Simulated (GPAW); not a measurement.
Computed O K edges (GPAW, LDA, full core hole (charged cell), supercells with 6.7 to 7.3 Å between holes, Gaussian full width 0.9 eV up to 4 eV, rising linearly to 3.5 eV at 25 eV, without spin-orbit coupling) of these absorbers are given in random order:
A. Bi2O3 (Pm): 1 Bi at 2.18 Å, 2 Bi at 2.24 Å and 1 Bi at 2.76 Å (distorted tetrahedral, site symmetry m)
B. Bi2O3 (P-3m1): 6 Bi at 2.65 Å (octahedral, site symmetry -3m)

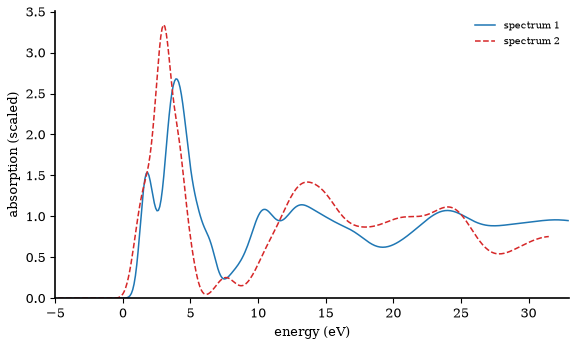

Energy from 524.0 eV of photon energy (total-energy differences plus the lowest empty eigenvalue of the charged cell, less 8.8 eV, the free-atom term for the hole's spin); mean of 1 over the first 20 eV. In the free atom LDA prices this hole about 4 eV below PBE, which is itself good to a few eV.

Question: Which spectrum belongs to which crystal?

Spectrum 1 is A (rising edge 525.2 eV, maxima 0.5 eV (1.54) and 2.6 eV (2.68) above its zero). Spectrum 2 is B (rising edge 524.8 eV, maxima 3.0 eV (3.34) and 13.6 eV (1.42) above its zero). After the best relative shift (up to 4 eV allowed) the shapes differ by 29 % r.m.s. (of the curve's own r.m.s. level). Between 0 and 20 eV on the axis shown, they part most near 2.8 eV, where Bi2O3 (P-3m1) is higher by 2.0. The rising edges span 0.4 eV, lowest for Bi2O3 (P-3m1).

 Lifetime broadening is put in by hand, and intensities beyond about 20 eV depend on it. Meshes are coarse enough for small ripples in Bi2O3 (Pm) and Bi2O3 (P-3m1). Bi2O3 (Pm) and Bi2O3 (P-3m1) have several inequivalent sites of the absorber; only the listed one is shown, while a measurement adds them all. The structures are entries of the Materials Project (computed), used as given.

Wall times in the study that this comes from, which may hold more runs than are used here (GPAW, LDA, Bi2O3, cutoff 500 eV), all on 4 MPI ranks of Arm Neoverse V2, shared host:

| run | atoms | k-mesh | spectrum's k-mesh | empty bands | core hole | wall time |
| --- | --- | --- | --- | --- | --- | --- |
| SCF | 5 | 7×7×4 | – | – | – | 20 s |
| SCF | 15 | 4×4×4 | – | – | – | 2.3 min |
| core-level spectrum | 15 | 4×4×4 | 4×4×4 | 139 | FCH | 6.5 min |
| SCF | 5 | 6×7×5 | – | – | – | 20 s |
| SCF | 20 | 3×3×3 | – | – | – | 1.9 min |
| core-level spectrum | 20 | 3×3×3 | 4×4×4 | 206 | FCH | 13 min |

[Hosts, paths, dates, database ids (printed as entryN), source tags and the programs' standing remarks are cut or masked in the printed files.]
